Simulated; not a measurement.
# Atoms in Ga₂O₃

Ga₂O₃ (space group C2/m, No. 12); a = 12.277 Å, b = 3.047 Å, c = 5.811 Å and β = 103.7°. The picture shows the structure after relaxing cell and atoms with PBEsol.

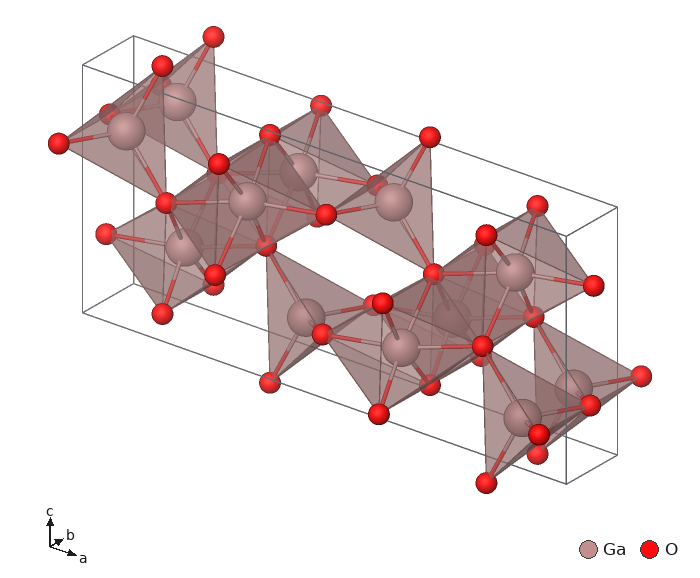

The Ga atoms sit inside the shaded polyhedra. Thin lines mark the conventional cell. Atoms beyond the cell are drawn where they complete the neighbours of those inside.

Of the 8 Ga atoms in the cell, 4 have four O neighbours, 1.84–1.87 Å away, at the corners of a tetrahedron. The other 4 have six O neighbours, three at 1.94–1.95 Å and three at 2.02–2.08 Å, at the corners of a distorted octahedron. The bonds link all atoms into one three-dimensional net.

With 4 formula units in a cell of 211.2 Å³ the density is 5.90 g/cm³.

The run (cell relaxation, PBEsol, Ga2O3, 10 atoms, k-mesh 8×8×4, cutoff 420 eV) took 25 s on 8 threads of Arm Neoverse V2, shared host.
